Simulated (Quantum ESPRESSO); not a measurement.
# BaZrO3: electronic free energy of the static lattice less the lowest against volume, fitted and tested on a withheld row

System: BaZrO3, 1 Ba, 1 Zr and 3 O in the cell, space group Pm-3m. From the study “BaZrO3 (Pm-3m): zone-centre phonons”.

Method: DFT LDA, scalar-relativistic, plane waves, PseudoDojo norm-conserving pseudopotentials (Quantum ESPRESSO 7.5). Settings shared by all rows: cutoff 92 Ry, 6×6×6 k-mesh, fixed occupations, SCF threshold 1.00e-12 Ry. Spin-orbit coupling is left out, which can matter for the heavy elements here.

Each row is one run; the cell is scaled evenly and the fractional positions agree within 0.0002.

Results; the value marked ? is withheld (times on 4 MPI ranks of AMD EPYC 9B45 (Zen 5), shared host):

```csv
volume (Å³/atom),electronic free energy of the static lattice less the lowest (meV/atom),time
13.434,31.41,9.7 s
13.862,7.43,9.7 s
14.291,0.00,9.8 s
14.72,?,9.2 s
15.149,25.26,9.6 s
```

**Question.** Fit the rows given and predict the electronic free energy of the static lattice less the lowest at volume = 14.72 Å³/atom.

**Law.** Energy against volume follows the Birch–Murnaghan form, which is a polynomial in the Eulerian strain: second order (which fixes B′ at 4), a parabola in t = (V/14.291)^(−2/3) − 1. In symbols, E = c0 + c1 t + c2 t², with electronic free energy of the static lattice less the lowest in meV/atom.

**Fit.** Least squares on 4 rows gives c0 = -0.051181, c1 = 6.5107 and c2 = 17592.

```csv
volume (Å³/atom),t,computed,fit,computed − fit
13.434,0.042089,31.41,31.387,0.023
13.862,0.020527,7.43,7.495,-0.065
14.291,0,0.00,-0.051,0.051
15.149,-0.038124,25.26,25.269,-0.009
```

The slope vanishes at t = -1.85e-4, so the minimum lies at V = 14.291 × (1 + t)^(−3/2) = 14.29 Å³/atom. There B = V d²E/dV² = (4/9)(1 + t)² (d²E/dt²) / V = 175 GPa.

**Prediction.** At volume = 14.72 Å³/atom, t = -0.019525, so the law predicts 6.528 meV/atom. The computed value is 6.65 meV/atom, 0.122 above the prediction. The row lies between fitted rows, so this is an interpolation.

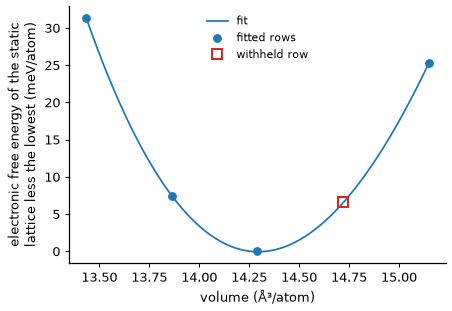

The rows, the fitted law and the withheld row.

[Host names and launcher messages were left out of these logs when they were recorded.]

[Logs are printed without paths, hosts, clocks, repeated set-up lines and the standing remarks that a program may print on its own settings, such as how far it seeks lower states.]

[Hosts, paths, dates, database ids (printed as entryN), source tags and the programs' standing remarks are cut or masked in the printed files.]
